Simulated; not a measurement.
**Charge state 0 of V_P in SrCd2P2 (P-3m1)**

One charge state (0) of a vacancy in SrCd2P2 (P-3m1), run in a cell of 40 host atoms with 1 P taken out.

Calculated with an electronic-structure code; plane-wave PAW DFT, PBEsol; relaxation and single points of a defect supercell.

## 1. The structure

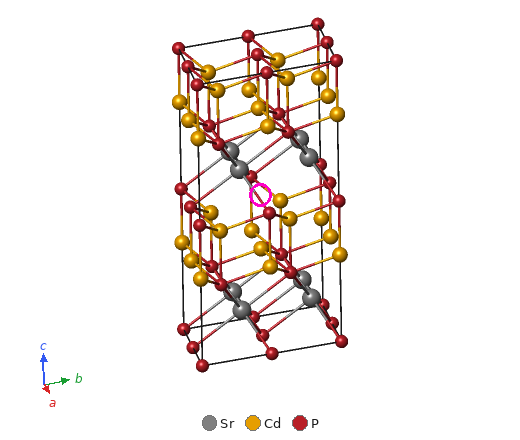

Start, viewed slightly off an axis; strontium grey, cadmium orange, phosphorus red. A ring marks the centre wherever it is empty. Bonds to atoms that aren't drawn are left out. Some periodic images of atoms are drawn too.

The cell holds 39 atoms: 8 Sr, 16 Cd and 15 P. Cell: a = 8.618 Å, b = 8.618 Å, c = 14.368 Å, α = 90.0°, β = 90.0°, γ = 120.0°. It derives from SrCd2P2 (space group P-3m1). Nearest the centre at fractional (0.333, 0.667, 0.374): Cd31 at 2.62 Å, Cd2 at 2.62 Å, Cd12 at 2.62 Å, Cd13 at 2.75 Å, Sr35 at 3.08 Å, Sr15 at 3.08 Å, Sr25 at 3.08 Å, P33 at 4.31 Å.

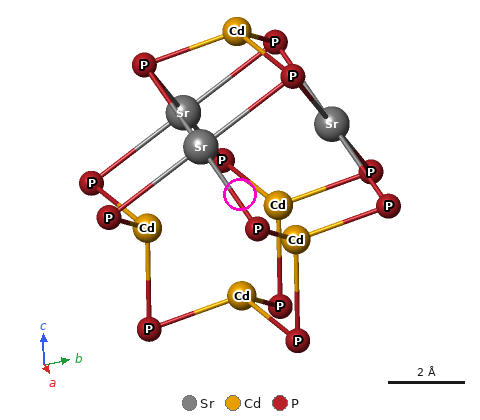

The atoms within 5 Å of the centre. A ring marks the centre wherever it is empty.

The host's dielectric constants go in as inputs: (12.06, 12.06, 10.95) for the electrons alone, (18.72, 18.72, 23.60) with the ions, computed on the host (DFPT, PBEsol).

The cell's shortest repeat is 8.6 Å.

The total moment is held at 1 μB.

## 2. Relaxation, PBEsol

The atoms start from small random displacements, which break the site symmetry. Forces are taken at the zone centre alone. The electron count is odd, so at least one spin is unpaired; this run locks the moment at 1 μB.

The input, q0_M1.relax/input.yaml:

```yaml
crystal:
  lattice:
    - [8.61848826, 0.0, 0.0]
    - [-4.30924413, 7.46382977, 0.0]
    - [0.0, 0.0, 14.36849301]
  atoms:
    - { symbol: Sr, position: [0.0, 0.0, 0.0] }
    - { symbol: Cd, position: [0.16666667, 0.33333333, 0.31757523] }
    - { symbol: Cd, position: [0.33333333, 0.16666667, 0.18242477] }
    - { symbol: P, position: [0.33333333, 0.16666667, 0.37372976] }
    - { symbol: P, position: [0.16666667, 0.33333333, 0.12627024] }
    - { symbol: Sr, position: [0.0, 0.0, 0.5] }
    - { symbol: Cd, position: [0.16666667, 0.33333333, 0.81757523] }
    - { symbol: Cd, position: [0.33333333, 0.16666667, 0.68242477] }
    - { symbol: P, position: [0.33333333, 0.16666667, 0.87372976] }
    - { symbol: P, position: [0.16666667, 0.33333333, 0.62627024] }
    - { symbol: Sr, position: [0.0, 0.5, 0.0] }
    - { symbol: Cd, position: [0.16666667, 0.83333333, 0.31757523] }
    - { symbol: Cd, position: [0.33333333, 0.66666667, 0.18242477] }
    - { symbol: P, position: [0.16666667, 0.83333333, 0.12627024] }
    - { symbol: Sr, position: [0.0, 0.5, 0.5] }
    - { symbol: Cd, position: [0.16666667, 0.83333333, 0.81757523] }
    - { symbol: Cd, position: [0.33333333, 0.66666667, 0.68242477] }
    - { symbol: P, position: [0.33333333, 0.66666667, 0.87372976] }
    - { symbol: P, position: [0.16666667, 0.83333333, 0.62627024] }
    - { symbol: Sr, position: [0.5, 0.0, 0.0] }
    - { symbol: Cd, position: [0.66666667, 0.33333333, 0.31757523] }
    - { symbol: Cd, position: [0.83333333, 0.16666667, 0.18242477] }
    - { symbol: P, position: [0.83333333, 0.16666667, 0.37372976] }
    - { symbol: P, position: [0.66666667, 0.33333333, 0.12627024] }
    - { symbol: Sr, position: [0.5, 0.0, 0.5] }
    - { symbol: Cd, position: [0.66666667, 0.33333333, 0.81757523] }
    - { symbol: Cd, position: [0.83333333, 0.16666667, 0.68242477] }
    - { symbol: P, position: [0.83333333, 0.16666667, 0.87372976] }
    - { symbol: P, position: [0.66666667, 0.33333333, 0.62627024] }
    - { symbol: Sr, position: [0.5, 0.5, 0.0] }
    - { symbol: Cd, position: [0.66666667, 0.83333333, 0.31757523] }
    - { symbol: Cd, position: [0.83333333, 0.66666667, 0.18242477] }
    - { symbol: P, position: [0.83333333, 0.66666667, 0.37372976] }
    - { symbol: P, position: [0.66666667, 0.83333333, 0.12627024] }
    - { symbol: Sr, position: [0.5, 0.5, 0.5] }
    - { symbol: Cd, position: [0.66666667, 0.83333333, 0.81757523] }
    - { symbol: Cd, position: [0.83333333, 0.66666667, 0.68242477] }
    - { symbol: P, position: [0.83333333, 0.66666667, 0.87372976] }
    - { symbol: P, position: [0.66666667, 0.83333333, 0.62627024] }
  host:
    repeats: [2, 2, 2]
    atoms:
      - { symbol: Sr, position: [0.0, 0.0, 0.0] }
      - { symbol: Cd, position: [0.33333333, 0.66666667, 0.63515045] }
      - { symbol: Cd, position: [0.66666667, 0.33333333, 0.36484955] }
      - { symbol: P, position: [0.66666667, 0.33333333, 0.74745951] }
      - { symbol: P, position: [0.33333333, 0.66666667, 0.25254049] }
basis:
  ecutwfc: 420
  xc_grid: 2
hamiltonian:
  xc: pbesol
kpoints:
  mp_grid: { grid: [1, 1, 1] }
magnetization:
  spin_polarized: true
  initial_magnetization: 1
  spin_locking: { lock_magnetization: hard }
scf:
  occupations: { method: fixed }
  max_iter: 100
output:
  forces: true
  charged_corrections:
    epsilon: [12.06, 12.06, 10.95]
    static_epsilon: [18.72, 18.72, 23.6]
    defect_position: [0.333333, 0.666667, 0.372837]
relax:
  f_tol: 0.02
  max_steps: 80
  random_displacement: { seed: 5777 }
checkpoint:
  write: "../q0_M1.relax.run"
  compress: false
  write_wavefunctions: true
  write_every: 100000
```

Run with:

```sh
> dft run input.yaml --threads 4 --pin off --max-ram 6594MiB --backend cpu --events-out ev --progress --plain --runs-dir out
```

Numbers of over 12 decimals in the logs are rounded to 6 here.

The program printed:

```text
[... repeated set-up lines and file paths are left out, and long positions are rounded to six places ...]
Engine: dft, aarch64-unknown-linux-gnu
Pseudopotentials: kind: paw
Pseudopotential: Sr, paw, valence charge 10, recommended cutoff 420 eV (normal), Sr.paw
Pseudopotential: Cd, paw, valence charge 20, recommended cutoff 420 eV (normal), Cd.paw
Pseudopotential: P, paw, valence charge 5, recommended cutoff 420 eV (normal), P.paw
Functional definition: PBEsol
  exchange = pbesol_x
  correlation = pbesol_c
Crystal: 39 atoms, lattice volume = 924.281 Å³
Basis set: ecut = 420 eV, 18007 PW (Γ), exchange–correlation on 120×120×200 points (8 copies of the dense FFT grid, shifted against one another)
Bands: 286, of which v1, the nominal top of the filled ones, is band 238 counted from 1 (237 counted from 0)
Symmetry: 1 space group operations
k-points: 1
Non-local potential: Sr, projectors of the file, l = 0: 3, l = 1: 2, l = 2: 2
Non-local potential: Cd, projectors of the file, l = 0: 3, l = 1: 2, l = 2: 2, l = 3: 1
Non-local potential: P, projectors of the file, l = 0: 2, l = 1: 2, l = 2: 2
PAW form: soft (Blöchl's): semilocal exchange-correlation on the pseudo side does not see the compensation charge
PAW frozen core: Sr, regenerated for the run's functional, and the local potential with it (the file was generated under x = pbe(κ = 0.804, μ = 0.219515), c = pbe(β = 0.066725))
PAW frozen core: Cd, regenerated for the run's functional, and the local potential with it (the file was generated under x = pbe(κ = 0.804, μ = 0.219515), c = pbe(β = 0.066725))
PAW frozen core: P, regenerated for the run's functional, and the local potential with it (the file was generated under x = pbe(κ = 0.804, μ = 0.219515), c = pbe(β = 0.066725))
PAW one-centre angular grid: Sr, 110 points (default); XC on 64 Gauss nodes
PAW one-centre angular grid: Cd, 590 points (default); XC on 64 Gauss nodes
PAW one-centre angular grid: P, 110 points (default); XC on 64 Gauss nodes
Initial density: superposition of atomic densities (chi_scale 0.1, normalization cell, long waves kept (reshape's long-wave potential 0.23 eV rms))
Starting moments: Σ|m| = 1 μB on 39 of 39 sites
Initial wavefunctions: pseudopotential atomic-orbital guess
Functional: x = pbesol(κ = 0.804, μ = 0.123457), c = pbesol(β = 0.046)
SCF iter   1: F=—  HF=-170025.499323 eV  |F-HF|=—  |Δ(HF+E_count)|=         —  Δρ=2.80e-2 (↑2.80e-2 ↓2.69e-2)  dr2=1.33e2  dr2_m=1.88e-2  M=1.000 μB ∫|m|=1.017 μB  β_m=0.30  ethr=3.10e-3  ⟨swp⟩=6.0  Hψ=1998  notcnv=0  defer=92
preconditioner: auto → Resta (q_TF=auto, 2.442 Å⁻¹)  ε∞=5.5  [insulator: Δε(μ)=0.047 eV  Ē_g=10.533 eV  n_scr=244 (ndim 8)  ℏωp=22.2 eV  f_vac=0.005  ε∞_Penn≈5.5]
spin=Collinear: Resta preconditioning applied to the charge; magnetization (m = ρ↑ − ρ↓) channel mixes plain (no charge-response kernel on spin).
SCF iter   2: F=—  HF=-170006.463911 eV  |F-HF|=—  |Δ(HF+E_count)|=    1.90e1  Δρ=1.54e-2 (↑1.54e-2 ↓1.52e-2)  dr2=4.44e1  dr2_m=8.05e-3  M=1.000 μB ∫|m|=1.014 μB  β_m=0.49  ethr=3.10e-3  ⟨swp⟩=4.0  Hψ=960  notcnv=0  defer=86
SCF iter   3: F=—  HF=-169996.293618 eV  |F-HF|=—  |Δ(HF+E_count)|=    1.02e1  Δρ=4.98e-3 (↑4.83e-3 ↓4.98e-3)  dr2=1.59e0  dr2_m=4.10e-3  M=1.000 μB ∫|m|=1.056 μB  β_m=0.58  ethr=3.10e-3  ⟨swp⟩=4.5  Hψ=1100  notcnv=0  defer=82
SCF iter   4: F=—  HF=-169995.914441 eV  |F-HF|=—  |Δ(HF+E_count)|=   3.79e-1  Δρ=2.18e-3 (↑2.18e-3 ↓2.05e-3)  dr2=3.22e-1  dr2_m=1.52e-3  M=1.000 μB ∫|m|=1.078 μB  β_m=0.70  ethr=3.34e-4  ⟨swp⟩=3.5  Hψ=748  notcnv=0  defer=93
SCF iter   5: F=—  HF=-169995.923182 eV  |F-HF|=—  |Δ(HF+E_count)|=   8.74e-3  Δρ=1.86e-3 (↑1.86e-3 ↓9.07e-4)  dr2=5.23e-1  dr2_m=4.96e-3  M=1.000 μB ∫|m|=1.077 μB  β_m=0.61  ethr=6.78e-5  ⟨swp⟩=4.0  Hψ=638  notcnv=0  defer=93
SCF iter   6: F=—  HF=-169995.898383 eV  |F-HF|=—  |Δ(HF+E_count)|=   2.48e-2  Δρ=4.38e-4 (↑4.38e-4 ↓4.21e-4)  dr2=1.13e-2  dr2_m=7.43e-5  M=1.000 μB ∫|m|=1.083 μB  β_m=0.78  ethr=6.78e-5  ⟨swp⟩=4.0  Hψ=570  notcnv=0  defer=93
SCF iter   7: F=—  HF=-169995.901467 eV  |F-HF|=—  |Δ(HF+E_count)|=   3.08e-3  Δρ=1.57e-4 (↑1.57e-4 ↓1.57e-4)  dr2=1.38e-3  dr2_m=3.58e-6  M=1.000 μB ∫|m|=1.092 μB  β_m=0.83  ethr=2.38e-6  ⟨swp⟩=3.5  Hψ=949  notcnv=0  defer=93
SCF iter   8: F=—  HF=-169995.900739 eV  |F-HF|=—  |Δ(HF+E_count)|=   7.29e-4  Δρ=6.61e-5 (↑6.61e-5 ↓6.38e-5)  dr2=2.56e-4  dr2_m=3.00e-6  M=1.000 μB ∫|m|=1.094 μB  β_m=0.91  ethr=2.91e-7  ⟨swp⟩=2.0  Hψ=958  notcnv=0  defer=92
SCF iter   9: F=—  HF=-169995.900871 eV  |F-HF|=—  |Δ(HF+E_count)|=   1.33e-4  Δρ=3.14e-5 (↑3.10e-5 ↓3.14e-5)  dr2=4.51e-5  dr2_m=1.57e-7  M=1.000 μB ∫|m|=1.093 μB  β_m=0.86  ethr=5.40e-8  ⟨swp⟩=3.0  Hψ=936  notcnv=0  defer=92
SCF iter  10: F=-169995.900878 eV  HF=-169995.900879 eV  |F-HF|=5.13e-7  |Δ(HF+E_count)|=   7.10e-6  Δρ=8.72e-6 (↑8.72e-6 ↓8.28e-6)  dr2=4.75e-6  dr2_m=3.73e-8  M=1.000 μB ∫|m|=1.093 μB  ethr=2.11e-9  ⟨swp⟩=6.0  Hψ=1690  notcnv=0
SCF 1 converged in 10 iterations: F = -169995.900878 eV  dr2 = 4.75e-6
  greatest PAW one-centre occupation: 1.000 electrons in one spin orbital (limit 2), on the Cd atom at site 30 (counted from 0), in its partial waves of l = 0
relax step   1: F+E_penalty+E_count = -169995.90087804 eV  Δ(F+E_penalty+E_count) = +0.000e0 eV  max|allowed force component| = 1.100e0 eV/Å  Δτ_max = 0.0000 Å  (10 SCF iters, dr2 threshold 1.00e-5 eV, accepted)
[... the SCF cycles and remarks between the steps are left out from here to the last step ...]
relax step   2: F+E_penalty+E_count = -169997.03993815 eV  Δ(F+E_penalty+E_count) = -1.139e0 eV  max|allowed force component| = 3.281e-1 eV/Å  Δτ_max = 0.1999 Å  (7 SCF iters, dr2 threshold 7.56e-5 eV, accepted)
relax step   3: F+E_penalty+E_count = -169997.16497725 eV  Δ(F+E_penalty+E_count) = -1.250e-1 eV  max|allowed force component| = 2.551e-1 eV/Å  Δτ_max = 0.0854 Å  (7 SCF iters, dr2 threshold 6.73e-6 eV, accepted)
relax step   4: F+E_penalty+E_count = -169997.19352334 eV  Δ(F+E_penalty+E_count) = -2.855e-2 eV  max|allowed force component| = 7.736e-2 eV/Å  Δτ_max = 0.1033 Å  (7 SCF iters, dr2 threshold 5.80e-6 eV, accepted)
relax step   5: F+E_penalty+E_count = -169997.19654463 eV  Δ(F+E_penalty+E_count) = -3.021e-3 eV  max|allowed force component| = 3.409e-2 eV/Å  Δτ_max = 0.0365 Å  (7 SCF iters, dr2 threshold 5.50e-7 eV, accepted)
SCF iter   1: F=—  HF=-169997.200889 eV  |F-HF|=—  |Δ(HF+E_count)|=         —  Δρ=2.10e-4 (↑2.10e-4 ↓2.10e-4)  dr2=5.55e-3  dr2_m=8.10e-6  M=1.000 μB ∫|m|=1.094 μB  β_m=0.30  ethr=1.25e-5  ⟨swp⟩=6.0  Hψ=1222  notcnv=0  defer=93
[...]
SCF iter   6: F=—  HF=-169997.198312 eV  |F-HF|=—  |Δ(HF+E_count)|=   7.61e-8  Δρ=1.82e-6 (↑1.78e-6 ↓1.82e-6)  dr2=1.77e-7  dr2_m=8.09e-10  M=1.000 μB ∫|m|=1.094 μB  β_m=0.89  ethr=3.08e-10  ⟨swp⟩=3.0  Hψ=825  notcnv=0  defer=93
SCF iter   7: F=-169997.198312 eV  HF=-169997.198312 eV  |F-HF|=1.78e-8  |Δ(HF+E_count)|=   4.74e-8  Δρ=6.51e-7 (↑6.51e-7 ↓6.13e-7)  dr2=3.26e-8  dr2_m=5.52e-11  M=1.000 μB ∫|m|=1.094 μB  ethr=2.11e-11  ⟨swp⟩=5.0  Hψ=1483  notcnv=0
SCF 6 converged in 7 iterations: F = -169997.198312 eV  dr2 = 3.26e-8
relax step   6: F+E_penalty+E_count = -169997.19831168 eV  Δ(F+E_penalty+E_count) = -1.767e-3 eV  max|allowed force component| = 6.378e-3 eV/Å  Δτ_max = 0.0204 Å  (7 SCF iters, accepted)
NSCF: frozen V_eff on 1 k-points
the band table was solved once a step of the walk had ended and its energy, with any forces and stress, was formed, with the checks that follow a solve (2428 applications of the Hamiltonian). They found nothing against the state; [...]
SCF converged after 7 iterations
Stability checked in part: among states of this total moment the steps that led to this state did not find it unstable. No probe was made; neither looks for a lower state of another moment (fixed_total_moment; see scf.lower_state_search)
Magnetization: 1.0000 μB (238.0000 up, 237.0000 down)
Absolute magnetization: 1.1067 μB (∫|ρ↑−ρ↓|, with the PAW one-centre terms)
Spin contamination: 0.0008 ħ² per cell (⟨S²⟩ above its minimum at these occupations)
Per-site moments (μB) at R_I (Å): [(0.00134679, 1.247955), (0.000605924, 1.096851), (0.016831, 1.102958), [... 36 left out ...]
Free energy (F): -169997.198312 eV
Harris-Foulkes:  -169997.198312 eV  (|F-HF|=1.78e-8)
Internal energy: -169997.198312 eV  (E = F + TS)
E sigma→0 (E₀):  -169997.198312 eV
Fermi energy:    10.406153 (↑ 10.406153, ↓ 9.585704) eV
--- Per-component energies (eV) ---
  E_band       = -8076.566607
  E_kinetic    = 11103.022304
  E_local      = -71722.791734  (includes V_loc(G=0)·N_el)
  E_nonlocal   = 2711.475034
  E_hartree    = 32322.217844
  E_xc         = -5106.543442
  E_vxc        = -5753.784422  (∫ρ·V_xc dr)
  E_paw        = -93676.108241  (= ΣΔE_a)
  E_vpaw       = -9058.921744  (= ΣTr[D̂ρ^β])
  E_aug_tail   = 0.000224  (compensation charges beyond the density's cutoff)
  E_ewald      = -45635.707877
  E_core_change = 7.237576  (= ΣΔE_core)
  E_smearing   = -0.000000  (= −TS)
  E_closure    = -0.000000  (closes the sum)
  Σ components = -169997.198312   (vs F -169997.198312, Δ=0.00e0)
--- Forces (eV/Å), atoms counted from 1 ---
  atom   1  Sr     0.00008115     0.00021752     0.00241651
  atom   2  Cd     0.00003916     0.00637792     0.00235000
  atom   3  Cd    -0.00191168    -0.00107699    -0.00301855
  atom   4  P     -0.00545684    -0.00322374    -0.00266728
  atom   5  P      0.00009130    -0.00374065    -0.00421713
  atom   6  Sr     0.00038216     0.00039311     0.00187662
  atom   7  Cd    -0.00016946    -0.00043751    -0.00056273
  atom   8  Cd     0.00264678     0.00144730     0.00130771
  atom   9  P      0.00041329     0.00063254    -0.00107848
  atom  10  P     -0.00019674     0.00285771     0.00249863
  atom  11  Sr     0.00228575     0.00194614     0.00175417
  atom  12  Cd     0.00566351    -0.00229871     0.00213857
  atom  13  Cd     0.00066982    -0.00015770     0.00040588
  atom  14  P     -0.00319261     0.00195632    -0.00443654
  atom  15  Sr     0.00005941    -0.00001454     0.00104312
  atom  16  Cd    -0.00094139     0.00025927     0.00010621
  atom  17  Cd     0.00082618     0.00008058     0.00118256
  atom  18  P      0.00001423     0.00049572    -0.00160319
  atom  19  P      0.00133605    -0.00117402     0.00198132
  atom  20  Sr    -0.00021137    -0.00300320     0.00059460
  atom  21  Cd    -0.00035383     0.00041548     0.00352336
  atom  22  Cd     0.00197527    -0.00117337    -0.00288662
  atom  23  P      0.00555347    -0.00217242    -0.00393683
  atom  24  P     -0.00011824     0.00032746    -0.00095270
  atom  25  Sr     0.00084598    -0.00096232    -0.00051423
  atom  26  Cd    -0.00002839     0.00007637     0.00045277
  atom  27  Cd    -0.00212496     0.00039252     0.00078676
  atom  28  P     -0.00038139    -0.00000402    -0.00137547
  atom  29  P     -0.00016688     0.00042963     0.00587707
  atom  30  Sr    -0.00230063     0.00183665     0.00126328
  atom  31  Cd    -0.00632594    -0.00314301     0.00186064
  atom  32  Cd     0.00015024     0.00141142    -0.00224657
  atom  33  P      0.00049202     0.00466804    -0.00329548
  atom  34  P      0.00225067     0.00147732    -0.00324070
  atom  35  Sr    -0.00028340    -0.00005676     0.00017832
  atom  36  Cd     0.00049748     0.00029581    -0.00004400
  atom  37  Cd     0.00012842    -0.00317474     0.00112304
  atom  38  P     -0.00017681    -0.00119434    -0.00153405
  atom  39  P     -0.00206060    -0.00098712     0.00292160
  max |Σ_I F_I| component: 3.22e-5 eV/Å
--- Band table (eV) ---
  k-point 0 ↑: bands = ["-93.0634", "-93.0633", "-93.0632", "-92.9841", [... 278 left out ...] "14.5951", "14.5956", "14.7639", "14.7640"]
  k-point 0 ↓: bands = ["-93.0630", "-93.0630", "-93.0629", "-92.9838", [... 278 left out ...] "14.6146", "14.6151", "14.8077", "14.8077"]
--- Relaxed structure (6 steps of the walk, 6 accepted, 0 SCFs on fresh bases) ---
  F+E_penalty+E_count = -169997.19831168 eV   max|allowed force component| = 6.378e-3 eV/Å
  atoms:
    - { symbol: Sr, position: [-0.000543, -0.000727, 0.004907] }
    - { symbol: Cd, position: [0.166172, 0.332789, 0.312241] }
    - { symbol: Cd, position: [0.334739, 0.166912, 0.183920] }
    - { symbol: P, position: [0.332603, 0.165860, 0.377514] }
    - { symbol: P, position: [0.168725, 0.337837, 0.120726] }
    - { symbol: Sr, position: [-0.000587, -0.000743, 0.498747] }
    - { symbol: Cd, position: [0.166647, 0.333657, 0.813507] }
    - { symbol: Cd, position: [0.324907, 0.162033, 0.690370] }
    - { symbol: P, position: [0.329052, 0.164046, 0.882013] }
    - { symbol: P, position: [0.166476, 0.333386, 0.612772] }
    - { symbol: Sr, position: [0.003345, 0.501201, 0.001312] }
    - { symbol: Cd, position: [0.166193, 0.832468, 0.312241] }
    - { symbol: Cd, position: [0.332783, 0.665947, 0.193510] }
    - { symbol: P, position: [0.168725, 0.829982, 0.120713] }
    - { symbol: Sr, position: [-0.017031, 0.491064, 0.510101] }
    - { symbol: Cd, position: [0.166667, 0.832046, 0.813494] }
    - { symbol: Cd, position: [0.332733, 0.665912, 0.686413] }
    - { symbol: P, position: [0.332776, 0.665899, 0.879080] }
    - { symbol: P, position: [0.166485, 0.832215, 0.612817] }
    - { symbol: Sr, position: [0.497493, -0.004646, 0.001338] }
    - { symbol: Cd, position: [0.666109, 0.332597, 0.307922] }
    - { symbol: Cd, position: [0.831792, 0.166924, 0.183914] }
    - { symbol: P, position: [0.832815, 0.165831, 0.377554] }
    - { symbol: P, position: [0.666106, 0.332580, 0.109864] }
    - { symbol: Sr, position: [0.507628, 0.015770, 0.510140] }
    - { symbol: Cd, position: [0.666119, 0.332627, 0.822207] }
    - { symbol: Cd, position: [0.836695, 0.162069, 0.690372] }
    - { symbol: P, position: [0.834640, 0.164071, 0.882019] }
    - { symbol: P, position: [0.666100, 0.332641, 0.629349] }
    - { symbol: Sr, position: [0.497478, 0.501189, 0.001326] }
    - { symbol: Cd, position: [0.665956, 0.832530, 0.312224] }
    - { symbol: Cd, position: [0.831801, 0.663974, 0.183888] }
    - { symbol: P, position: [0.832849, 0.666122, 0.377517] }
    - { symbol: P, position: [0.660911, 0.829993, 0.120691] }
    - { symbol: Sr, position: [0.507657, 0.491063, 0.510113] }
    - { symbol: Cd, position: [0.665022, 0.832069, 0.813493] }
    - { symbol: Cd, position: [0.836680, 0.673822, 0.690374] }
    - { symbol: P, position: [0.834664, 0.669701, 0.882032] }
    - { symbol: P, position: [0.665291, 0.832233, 0.612782] }
```

It took 61 s on 4 threads of Arm Neoverse V2, shared host; peak memory 1.8 GiB.

(Continued in part 2 of 2.)

[Logs are printed without paths, hosts, clocks, repeated set-up lines and the standing remarks that a program may print on its own settings, such as how far it seeks lower states.]

[Hosts, paths, dates, database ids (printed as entryN), source tags and the programs' standing remarks are cut or masked in the printed files.]

[A defect's name tells the site on which it was built; relaxed atoms can leave that site.]

[For some hosts the program warned that the k-mesh of the response run may be too coarse for force constants and the static dielectric constant; such warnings are not shown here.]
